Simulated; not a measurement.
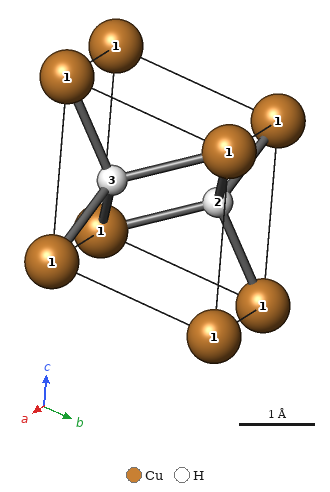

**Figure 1.** The input geometry (ball-and-stick view of the cell of the calculation, seen slightly off an axis; atoms are numbered from 1 in the order of the input). An atom can appear more than once, as a periodic image.

CuH$_{2}$: geometry relaxation (part 1 of 2)

System: CuH$_{2}$ (3 atoms in the cell).
Method: DFT r2SCAN, scalar-relativistic, plane waves, PAW, no spin polarisation.

The structure derives from a Materials Project entry. It belongs to a series of runs on one base structure; here: 2 H put on empty site 1 of 1 host cells, relaxed. Figures and captions count atoms from 1; the log counts them from 0 in places.

### The input
```yaml
crystal:
  lattice:
    - [-1.4457994693, 1.4457994693, 1.3729019738]
    - [1.4457994693, -1.4457994693, 1.3729019738]
    - [1.4886349383, 1.4886349383, -1.3729019738]
  atoms:
    - { symbol: Cu, position: [0.0, 0.0, 0.0] }
    - { symbol: H, position: [0.25, 0.75, 0.5] }
    - { symbol: H, position: [0.75, 0.25, 0.5] }
basis:
  ecutwfc: 500
kpoints:
  mp_grid: { grid: [10, 10, 10] }
hamiltonian:
  xc: r2scan
scf:
  occupations: { method: gaussian, width: 0.1 }
output:
  forces: true
  stress: true
  eigenvalues: true
relax:
  adjacent_minimum: "off"
  f_tol: 0.0325
  max_steps: 70
  cell: { stress_tol: 0.24 }
```

Run on 2 threads of Intel Xeon (Granite Rapids), 16 GiB of memory available, shared host.

Command:
```bash
dft run input.yaml --threads 2 --pin off --max-ram 5120MiB --backend cpu --events-out ev --progress --plain --runs-dir out
```

### Output
```
Engine: dft, x86_64-unknown-linux-gnu
Pseudopotentials: kind: paw
Pseudopotential: Cu, paw, valence charge 19, recommended cutoff 500 eV (meta_gga), Cu.paw
Pseudopotential: H, paw, valence charge 1, recommended cutoff 500 eV (meta_gga), H.paw
Functional definition: r2SCAN
  parameter k0 = 0.174
  parameter k1 = 0.065
  parameter a1 = 4.9479
  exchange = r2scan_x(k0 = k0, k1 = k1, a1 = a1)
  correlation = r2scan_c
Crystal: 3 atoms, lattice volume = 11.819 Å³
Basis set: ecut = 500 eV, 313 PW (Γ), exchange–correlation on 72×72×80 points (64 copies of the dense FFT grid, shifted against one another)
Bands: 15, of which v1, the nominal top of the filled ones, is band 11 counted from 1 (10 counted from 0)
Symmetry: 8 space group operations
Space group: Fmmm (ITA 69), of the structure as read, at distance tolerance 2.3e-5 Å
k-points: 171 of 1000
Non-local potential: Cu, projectors of the file, l = 0: 3, l = 1: 2, l = 2: 3, l = 3: 1
Non-local potential: H, projectors of the file, l = 0: 2, l = 1: 1
PAW form: soft (Blöchl's): semilocal exchange-correlation on the pseudo side does not see the compensation charge
PAW frozen core: Cu, regenerated for the run's functional (the file was generated under x = pbe(κ = 0.804, μ = 0.2195149727645171), c = pbe(β = 0.06672455060314922))
PAW one-centre angular grid: Cu, 590 points (default); XC on 160 Gauss nodes
PAW one-centre angular grid: H, 302 points (default); XC on 160 Gauss nodes
Initial density: superposition of atomic densities (neutral atoms: chi_scale 0, normalization atom), corrected by the library's trained network
Initial wavefunctions: pseudopotential atomic-orbital guess
Functional: x = r2scan, c = r2scan; τ floored in thin density (d = 2e-4 eV/Å³)
SCF iter   1: F=—  HF=-6658.745319 eV  |F-HF|=—  |Δ(HF+E_count)|=         —  Δρ=4.80e-2  dr2=1.47e-1  dr2_τ=2.41e-2  ethr=1.77e-3  ⟨swp⟩=5.1  Hψ=11915  notcnv=0
preconditioner: auto → none  [metal: Δε(μ)=0.022 eV  Ē_g=18.935 eV  σ=0.100 eV  W_gap=0.12  n_scr=2 (ndim 8)  ℏωp=38.9 eV  f_vac=0.000  D(μ)=0.55/eV (n_scr^D=0)  sad-step TF]
SCF iter   2: F=—  HF=-6658.752831 eV  |F-HF|=—  |Δ(HF+E_count)|=   7.51e-3  Δρ=1.20e-2  dr2=5.20e-3  dr2_τ=1.74e-3  ethr=6.98e-4  ⟨swp⟩=2.2  Hψ=5546  notcnv=0  defer=71
SCF iter   3: F=—  HF=-6658.748036 eV  |F-HF|=—  |Δ(HF+E_count)|=   4.79e-3  Δρ=1.09e-2  dr2=7.86e-3  dr2_τ=4.54e-5  ethr=2.47e-5  ⟨swp⟩=2.0  Hψ=4971  notcnv=0  defer=71
SCF iter   4: F=—  HF=-6658.747599 eV  |F-HF|=—  |Δ(HF+E_count)|=   4.38e-4  Δρ=2.68e-3  dr2=4.36e-4  dr2_τ=2.97e-5  ethr=2.47e-5  ⟨swp⟩=2.6  Hψ=3566  notcnv=0  defer=71
SCF iter   5: F=—  HF=-6658.747592 eV  |F-HF|=—  |Δ(HF+E_count)|=   6.17e-6  Δρ=7.82e-4  dr2=2.36e-5  dr2_τ=7.84e-7  ethr=2.08e-6  ⟨swp⟩=2.2  Hψ=3495  notcnv=0  defer=71
SCF iter   6: F=—  HF=-6658.747611 eV  |F-HF|=—  |Δ(HF+E_count)|=   1.81e-5  Δρ=2.51e-4  dr2=4.27e-6  dr2_τ=3.79e-8  ethr=1.13e-7  ⟨swp⟩=2.0  Hψ=3680  notcnv=0  defer=71
SCF iter   7: F=—  HF=-6658.747612 eV  |F-HF|=—  |Δ(HF+E_count)|=   1.63e-6  Δρ=6.85e-5  dr2=3.16e-7  dr2_τ=2.53e-9  ethr=2.03e-8  ⟨swp⟩=2.0  Hψ=3591  notcnv=0  defer=71
SCF iter   8: F=-6658.747612 eV  HF=-6658.747612 eV  |F-HF|=3.59e-9  |Δ(HF+E_count)|=   1.43e-7  Δρ=1.13e-5  dr2=8.87e-9  dr2_τ=4.53e-11  ethr=4.76e-10  ⟨swp⟩=6.3  Hψ=11332  notcnv=0
SCF 1 converged in 8 iterations: F = -6658.747612 eV  dr2 = 8.87e-9
  greatest PAW one-centre occupation: 1.000 electrons in one spin orbital (limit 2), on the Cu atom at site 0 (counted from 0), in its partial waves of l = 0
relax step   1: F+E_penalty+E_count = -6658.74761234 eV  Δ(F+E_penalty+E_count) = +0.000e0 eV  max|allowed force component| = 7.951e-19 eV/Å  Δτ_max = 0.0000 Å  P = +155.120 GPa  Ω = 11.819 Å³  (8 SCF iters, dr2 threshold 1.00e-7 eV, accepted)
Crystal: 3 atoms, lattice volume = 13.079 Å³
Basis set: ecut = 500 eV, 337 PW (Γ), exchange–correlation on 72×72×80 points (64 copies of the dense FFT grid, shifted against one another)
Initial density: handed on by an earlier stage of this run
Initial wavefunctions: those handed on with the density
iter 1 solved again at ethr=6.88e-4 eV; its pass at ethr=3.10e-3 eV (dr2=1.45e-1 eV) is discarded
SCF iter   1: F=—  HF=-6659.642138 eV  |F-HF|=—  |Δ(HF+E_count)|=         —  Δρ=4.08e-2  dr2=1.45e-1  dr2_τ=1.49e-1  ethr=6.88e-4  ⟨swp⟩=1.1  Hψ=16967  notcnv=0
preconditioner: auto → none  [metal: Δε(μ)=0.014 eV  Ē_g=17.683 eV  σ=0.100 eV  W_gap=0.08  n_scr=2 (ndim 8)  ℏωp=37.0 eV  f_vac=0.000  D(μ)=0.62/eV (n_scr^D=2)]
SCF iter   2: F=—  HF=-6659.828633 eV  |F-HF|=—  |Δ(HF+E_count)|=   1.86e-1  Δρ=5.19e-2  dr2=1.74e-1  dr2_τ=1.41e-3  ethr=6.88e-4  ⟨swp⟩=2.7  Hψ=5190  notcnv=0
SCF iter   3: F=—  HF=-6659.777567 eV  |F-HF|=—  |Δ(HF+E_count)|=   5.11e-2  Δρ=1.36e-2  dr2=9.54e-3  dr2_τ=1.21e-4  ethr=6.88e-4  ⟨swp⟩=2.6  Hψ=5195  notcnv=0  defer=57
SCF iter   4: F=—  HF=-6659.776324 eV  |F-HF|=—  |Δ(HF+E_count)|=   1.24e-3  Δρ=2.35e-3  dr2=5.70e-4  dr2_τ=2.74e-5  ethr=4.55e-5  ⟨swp⟩=2.1  Hψ=4885  notcnv=0  defer=60
SCF iter   5: F=—  HF=-6659.776185 eV  |F-HF|=—  |Δ(HF+E_count)|=   1.39e-4  Δρ=1.73e-3  dr2=1.71e-4  dr2_τ=3.62e-7  ethr=2.72e-6  ⟨swp⟩=2.6  Hψ=3825  notcnv=0  defer=60
SCF iter   6: F=—  HF=-6659.776236 eV  |F-HF|=—  |Δ(HF+E_count)|=   5.02e-5  Δρ=9.22e-4  dr2=5.01e-5  dr2_τ=2.43e-7  ethr=8.12e-7  ⟨swp⟩=2.1  Hψ=3256  notcnv=0  defer=60
SCF iter   7: F=—  HF=-6659.776228 eV  |F-HF|=—  |Δ(HF+E_count)|=   8.00e-6  Δρ=2.40e-4  dr2=3.48e-6  dr2_τ=1.64e-8  ethr=2.39e-7  ⟨swp⟩=2.6  Hψ=3369  notcnv=0  defer=60
SCF iter   8: F=-6659.776227 eV  HF=-6659.776227 eV  |F-HF|=2.60e-10  |Δ(HF+E_count)|=   5.69e-7  Δρ=5.40e-6  dr2=8.43e-10  dr2_τ=3.42e-10  ethr=1.43e-9  ⟨swp⟩=4.6  Hψ=13059  notcnv=0
SCF 2 converged in 8 iterations: F = -6659.776227 eV  dr2 = 8.43e-10
[... from here on the iterations of each SCF are left out, up to the last one ...]
relax step   2: F+E_penalty+E_count = -6659.77622706 eV  Δ(F+E_penalty+E_count) = -1.029e0 eV  max|allowed force component| = 8.674e-19 eV/Å  Δτ_max = 0.0000 Å  P = +99.880 GPa  Ω = 13.079 Å³  energy of the carried Pulay correction = -2.163e-3 eV  (8 SCF iters, dr2 threshold 3.00e-7 eV, accepted)
Crystal: 3 atoms, lattice volume = 14.342 Å³
Basis set: ecut = 500 eV, 371 PW (Γ), exchange–correlation on 72×72×80 points (64 copies of the dense FFT grid, shifted against one another)
preconditioner: auto → none  [metal: Δε(μ)=0.047 eV  Ē_g=16.628 eV  σ=0.100 eV  W_gap=0.25  n_scr=2 (ndim 8)  ℏωp=35.4 eV  f_vac=0.000  D(μ)=0.47/eV (n_scr^D=0)]
SCF 3 converged in 8 iterations: F = -6660.461601 eV  dr2 = 5.36e-9
relax step   3: F+E_penalty+E_count = -6660.46160117 eV  Δ(F+E_penalty+E_count) = -6.854e-1 eV  max|allowed force component| = 2.530e-19 eV/Å  Δτ_max = 0.0000 Å  P = +62.918 GPa  Ω = 14.342 Å³  energy of the carried Pulay correction = -4.148e-3 eV  (8 SCF iters, dr2 threshold 3.00e-7 eV, accepted)
Crystal: 3 atoms, lattice volume = 15.484 Å³
Basis set: ecut = 500 eV, 379 PW (Γ), exchange–correlation on 72×72×80 points (64 copies of the dense FFT grid, shifted against one another)
preconditioner: auto → Kerker (q_TF=auto, 2.870 Å⁻¹)  [metal: Δε(μ)=0.018 eV  Ē_g=15.800 eV  σ=0.100 eV  W_gap=0.10  n_scr=10 (ndim 8)  ℏωp=34.0 eV  f_vac=0.000  D(μ)=0.74/eV (n_scr^D=12)]
SCF 4 converged in 9 iterations: F = -6660.893771 eV  dr2 = 2.42e-7
relax step   4: F+E_penalty+E_count = -6660.89377137 eV  Δ(F+E_penalty+E_count) = -4.322e-1 eV  max|allowed force component| = 4.337e-19 eV/Å  Δτ_max = 0.0000 Å  P = +39.668 GPa  Ω = 15.484 Å³  energy of the carried Pulay correction = -5.839e-3 eV  (9 SCF iters, dr2 threshold 3.00e-7 eV, accepted)
Crystal: 3 atoms, lattice volume = 16.457 Å³
Basis set: ecut = 500 eV, 405 PW (Γ), exchange–correlation on 72×72×80 points (64 copies of the dense FFT grid, shifted against one another)
preconditioner: auto → Kerker (q_TF=auto, 2.841 Å⁻¹)  [metal: Δε(μ)=0.023 eV  Ē_g=15.193 eV  σ=0.100 eV  W_gap=0.13  n_scr=10 (ndim 8)  ℏωp=33.0 eV  f_vac=0.000  D(μ)=0.49/eV (n_scr^D=0)]
SCF 5 converged in 9 iterations: F = -6661.178965 eV  dr2 = 9.15e-8
relax step   5: F+E_penalty+E_count = -6661.17896482 eV  Δ(F+E_penalty+E_count) = -2.852e-1 eV  max|allowed force component| = 1.084e-19 eV/Å  Δτ_max = 0.0000 Å  P = +24.914 GPa  Ω = 16.457 Å³  energy of the carried Pulay correction = -7.239e-3 eV  (9 SCF iters, dr2 threshold 3.00e-7 eV, accepted)
Crystal: 3 atoms, lattice volume = 17.252 Å³
Basis set: ecut = 500 eV, 435 PW (Γ), exchange–correlation on 72×72×80 points (64 copies of the dense FFT grid, shifted against one another)
preconditioner: auto → Kerker (q_TF=auto, 2.819 Å⁻¹)  [metal: Δε(μ)=0.041 eV  Ē_g=14.718 eV  σ=0.100 eV  W_gap=0.23  n_scr=10 (ndim 8)  ℏωp=32.2 eV  f_vac=0.000  D(μ)=0.69/eV (n_scr^D=0)]
SCF 6 converged in 8 iterations: F = -6661.372553 eV  dr2 = 9.34e-8
relax step   6: F+E_penalty+E_count = -6661.37255259 eV  Δ(F+E_penalty+E_count) = -1.936e-1 eV  max|allowed force component| = 9.035e-21 eV/Å  Δτ_max = 0.0000 Å  P = +15.024 GPa  Ω = 17.252 Å³  energy of the carried Pulay correction = -8.391e-3 eV  (8 SCF iters, dr2 threshold 3.00e-7 eV, accepted)
Crystal: 3 atoms, lattice volume = 17.587 Å³
Basis set: ecut = 500 eV, 471 PW (Γ), exchange–correlation on 72×72×80 points (64 copies of the dense FFT grid, shifted against one another)
preconditioner: auto → none  [metal: Δε(μ)=0.010 eV  Ē_g=14.515 eV  σ=0.100 eV  W_gap=0.06  n_scr=8 (ndim 8)  ℏωp=31.9 eV  f_vac=0.002  D(μ)=0.54/eV (n_scr^D=0)]
SCF 7 converged in 7 iterations: F = -6661.518303 eV  dr2 = 1.13e-7
relax step   7: F+E_penalty+E_count = -6661.51830276 eV  Δ(F+E_penalty+E_count) = -1.458e-1 eV  max|allowed force component| = 2.168e-19 eV/Å  Δτ_max = 0.0000 Å  P = +10.298 GPa  Ω = 17.587 Å³  energy of the carried Pulay correction = -9.063e-3 eV  (7 SCF iters, dr2 threshold 3.00e-7 eV, accepted)
Crystal: 3 atoms, lattice volume = 17.937 Å³
preconditioner: auto → none  [metal: Δε(μ)=0.030 eV  Ē_g=14.358 eV  σ=0.100 eV  W_gap=0.17  n_scr=8 (ndim 8)  ℏωp=31.6 eV  f_vac=0.004  D(μ)=0.40/eV (n_scr^D=0)]
SCF 8 converged in 6 iterations: F = -6661.604159 eV  dr2 = 3.51e-8
relax step   8: F+E_penalty+E_count = -6661.60415861 eV  Δ(F+E_penalty+E_count) = -8.586e-2 eV  max|allowed force component| = 2.168e-19 eV/Å  Δτ_max = 0.0000 Å  P = +4.420 GPa  Ω = 17.937 Å³  energy of the carried Pulay correction = -9.739e-3 eV  (6 SCF iters, dr2 threshold 3.00e-7 eV, accepted)
Crystal: 3 atoms, lattice volume = 18.125 Å³
Basis set: ecut = 500 eV, 467 PW (Γ), exchange–correlation on 72×72×80 points (64 copies of the dense FFT grid, shifted against one another)
preconditioner: auto → none  [metal: Δε(μ)=0.080 eV  Ē_g=14.260 eV  σ=0.100 eV  W_gap=0.42  n_scr=8 (ndim 8)  ℏωp=31.4 eV  f_vac=0.004  D(μ)=0.41/eV (n_scr^D=0)]
SCF 9 converged in 6 iterations: F = -6661.622117 eV  dr2 = 1.77e-8
relax step   9: F+E_penalty+E_count = -6661.62211744 eV  Δ(F+E_penalty+E_count) = -1.796e-2 eV  max|allowed force component| = 1.355e-20 eV/Å  Δτ_max = 0.0000 Å  P = +0.290 GPa  Ω = 18.125 Å³  energy of the carried Pulay correction = -1.013e-2 eV  (6 SCF iters, dr2 threshold 3.00e-7 eV, accepted)
Crystal: 3 atoms, lattice volume = 18.135 Å³
preconditioner: auto → none  [metal: Δε(μ)=0.082 eV  Ē_g=14.248 eV  σ=0.100 eV  W_gap=0.43  n_scr=8 (ndim 8)  ℏωp=31.4 eV  f_vac=0.004  D(μ)=0.41/eV (n_scr^D=0)]
SCF 10 converged in 3 iterations: F = -6661.622286 eV  dr2 = 1.52e-7
relax step  10: F+E_penalty+E_count = -6661.62228600 eV  Δ(F+E_penalty+E_count) = -1.686e-4 eV  max|allowed force component| = 2.168e-19 eV/Å  Δτ_max = 0.0000 Å  P = -0.079 GPa  Ω = 18.135 Å³  energy of the carried Pulay correction = -1.017e-2 eV  (3 SCF iters, dr2 threshold 3.00e-7 eV, accepted)
Basis set: ecut = 500 eV, 467 PW (Γ), exchange–correlation on 96×96×96 points (64 copies of the dense FFT grid, shifted against one another)
Initial wavefunctions: pseudopotential atomic-orbital guess (no wavefunctions were taken with the density)
preconditioner: auto → none  [metal: Δε(μ)=0.088 eV  Ē_g=14.253 eV  σ=0.100 eV  W_gap=0.46  n_scr=8 (ndim 8)  ℏωp=31.4 eV  f_vac=0.006  D(μ)=0.39/eV (n_scr^D=0)]
SCF 11 converged in 7 iterations: F = -6661.739286 eV  dr2 = 9.99e-11
relax step  11: F+E_penalty+E_count = -6661.73928596 eV  Δ(F+E_penalty+E_count) = -1.170e-1 eV  max|allowed force component| = 2.168e-19 eV/Å  Δτ_max = 0.0000 Å  P = +7.797 GPa  Ω = 18.135 Å³  stress off target by 2.00e1 GPa  SCF on the basis re-selected at this cell (its energy is not comparable with the rows above)  (7 SCF iters)
basis re-selected at this cell: Δ(F+E_penalty+E_count) = -1.170e-1 eV, ΔP = +7.877 GPa vs the last step (what re-selecting the basis moved, of the pressure what is left beyond the Pulay correction that the steps carried, after the strain that the cell walked since its last selection, with what the two solves' SCF thresholds leave and, on support functions, any second-order correction that the steps lacked; it is no measure of the basis error at this ecutwfc). The dense FFT grid was sized anew with the basis: this SCF ran on 24×24×24 points, the steps before it on 18×18×20, so part of this shift can come from that change (see relax.cell in the input reference). This SCF's stress stands 2.00e1 GPa from its target on what of the cell is left free (relax.cell.stress_tol is 2.40e-1 GPa) and its largest allowed force component is 2.17e-19 eV/Å (relax.f_tol is 3.25e-2 eV/Å): not within both, so this SCF does not close the relaxation
Crystal: 3 atoms, lattice volume = 18.580 Å³
Basis set: ecut = 500 eV, 483 PW (Γ), exchange–correlation on 96×96×96 points (64 copies of the dense FFT grid, shifted against one another)
preconditioner: auto → none  [metal: Δε(μ)=0.021 eV  Ē_g=14.036 eV  σ=0.100 eV  W_gap=0.12  n_scr=8 (ndim 8)  ℏωp=31.1 eV  f_vac=0.005  D(μ)=0.56/eV (n_scr^D=0)]
SCF 12 converged in 6 iterations: F = -6661.802918 eV  dr2 = 1.87e-7
relax step  12: F+E_penalty+E_count = -6661.80291751 eV  Δ(F+E_penalty+E_count) = -6.363e-2 eV  max|allowed force component| = 2.168e-19 eV/Å  Δτ_max = 0.0000 Å  P = +4.274 GPa  Ω = 18.580 Å³  energy of the carried Pulay correction = -4.019e-4 eV  (6 SCF iters, dr2 threshold 3.00e-7 eV, accepted)
Crystal: 3 atoms, lattice volume = 18.967 Å³
Basis set: ecut = 500 eV, 499 PW (Γ), exchange–correlation on 96×96×96 points (64 copies of the dense FFT grid, shifted against one another)
preconditioner: auto → none  [metal: Δε(μ)=0.086 eV  Ē_g=13.828 eV  σ=0.100 eV  W_gap=0.45  n_scr=8 (ndim 8)  ℏωp=30.7 eV  f_vac=0.006  D(μ)=0.62/eV (n_scr^D=0)]
SCF 13 converged in 6 iterations: F = -6661.840019 eV  dr2 = 5.39e-8
relax step  13: F+E_penalty+E_count = -6661.84001879 eV  Δ(F+E_penalty+E_count) = -3.710e-2 eV  max|allowed force component| = 4.337e-19 eV/Å  Δτ_max = 0.0000 Å  P = +1.514 GPa  Ω = 18.967 Å³  energy of the carried Pulay correction = -7.808e-4 eV  (6 SCF iters, dr2 threshold 3.00e-7 eV, accepted)
Crystal: 3 atoms, lattice volume = 19.205 Å³
Basis set: ecut = 500 eV, 515 PW (Γ), exchange–correlation on 96×96×96 points (64 copies of the dense FFT grid, shifted against one another)
preconditioner: auto → none  [metal: Δε(μ)=0.082 eV  Ē_g=13.710 eV  σ=0.100 eV  W_gap=0.44  n_scr=8 (ndim 8)  ℏωp=30.6 eV  f_vac=0.007  D(μ)=0.49/eV (n_scr^D=0)]
SCF 14 converged in 6 iterations: F = -6661.857918 eV  dr2 = 7.44e-8
relax step  14: F+E_penalty+E_count = -6661.85791760 eV  Δ(F+E_penalty+E_count) = -1.790e-2 eV  max|allowed force component| = 4.337e-19 eV/Å  Δτ_max = 0.0000 Å  P = -0.085 GPa  Ω = 19.205 Å³  energy of the carried Pulay correction = -1.034e-3 eV  (6 SCF iters, dr2 threshold 3.00e-7 eV, accepted)
Crystal: 3 atoms, lattice volume = 19.190 Å³
Basis set: ecut = 500 eV, 531 PW (Γ), exchange–correlation on 96×96×96 points (64 copies of the dense FFT grid, shifted against one another)
preconditioner: auto → none  [insulator: Δε(μ)=0.203 eV  Ē_g=13.693 eV  σ=0.100 eV  W_gap=0.80  n_scr=8 (ndim 8)  ℏωp=30.6 eV  f_vac=0.007  D(μ)=0.33/eV (n_scr^D=0)  ε∞_Penn≈6.0]
SCF 15 converged in 5 iterations: F = -6661.860136 eV  dr2 = 9.37e-8
relax step  15: F+E_penalty+E_count = -6661.86013554 eV  Δ(F+E_penalty+E_count) = -2.218e-3 eV  max|allowed force component| = 2.711e-19 eV/Å  Δτ_max = 0.0000 Å  P = +0.004 GPa  Ω = 19.190 Å³  energy of the carried Pulay correction = -1.028e-3 eV  (5 SCF iters, dr2 threshold 3.00e-7 eV, accepted)
iter 1 solved again at ethr=2.11e-8 eV; its pass at ethr=3.10e-3 eV (dr2=4.43e-6 eV) is discarded
SCF iter   1: F=—  HF=-6661.862008 eV  |F-HF|=—  |Δ(HF+E_count)|=         —  Δρ=6.15e-4  dr2=4.54e-6  dr2_τ=1.45e-5  ethr=2.11e-8  ⟨swp⟩=3.0  Hψ=18681  notcnv=0
preconditioner: auto → none  [insulator: Δε(μ)=0.206 eV  Ē_g=13.695 eV  σ=0.100 eV  W_gap=0.80  n_scr=8 (ndim 8)  ℏωp=30.6 eV  f_vac=0.007  D(μ)=0.33/eV (n_scr^D=0)  ε∞_Penn≈6.0]
SCF iter   2: F=—  HF=-6661.862152 eV  |F-HF|=—  |Δ(HF+E_count)|=   1.43e-4  Δρ=3.72e-4  dr2=6.42e-6  dr2_τ=4.93e-6  ethr=2.11e-8  ⟨swp⟩=2.1  Hψ=4181  notcnv=0
SCF iter   3: F=—  HF=-6661.862177 eV  |F-HF|=—  |Δ(HF+E_count)|=   2.57e-5  Δρ=2.76e-4  dr2=7.30e-6  dr2_τ=6.94e-7  ethr=2.11e-8  ⟨swp⟩=2.0  Hψ=4352  notcnv=0
SCF iter   4: F=—  HF=-6661.862182 eV  |F-HF|=—  |Δ(HF+E_count)|=   5.05e-6  Δρ=2.34e-5  dr2=1.48e-8  dr2_τ=2.01e-8  ethr=2.11e-8  ⟨swp⟩=2.3  Hψ=3696  notcnv=0
SCF iter   5: F=—  HF=-6661.862174 eV  |F-HF|=—  |Δ(HF+E_count)|=   8.76e-6  Δρ=2.41e-6  dr2=4.82e-10  dr2_τ=1.63e-10  ethr=3.29e-12  ⟨swp⟩=3.0  Hψ=10495  notcnv=0
SCF iter   6: F=-6661.862174 eV  HF=-6661.862174 eV  |F-HF|=5.55e-11  |Δ(HF+E_count)|=   1.17e-9  Δρ=5.22e-7  dr2=1.91e-11  dr2_τ=3.77e-12  ethr=2.29e-12  ⟨swp⟩=2.1  Hψ=8628  notcnv=0
SCF 16 converged in 6 iterations: F = -6661.862174 eV  dr2 = 1.91e-11
relax step  16: F+E_penalty+E_count = -6661.86217355 eV  Δ(F+E_penalty+E_count) = -2.038e-3 eV  max|allowed force component| = 2.439e-19 eV/Å  Δτ_max = 0.0000 Å  P = +0.016 GPa  Ω = 19.190 Å³  stress off target by 4.49e-2 GPa  SCF on the basis re-selected at this cell (its energy is not comparable with the rows above)  (6 SCF iters)
```

Cost: the r2SCAN cell relaxation behind this (3 atoms in its input) needed 23 s on 2 threads of Intel Xeon 6975P-C (Granite Rapids). The machine was shared, and the program was a development build.
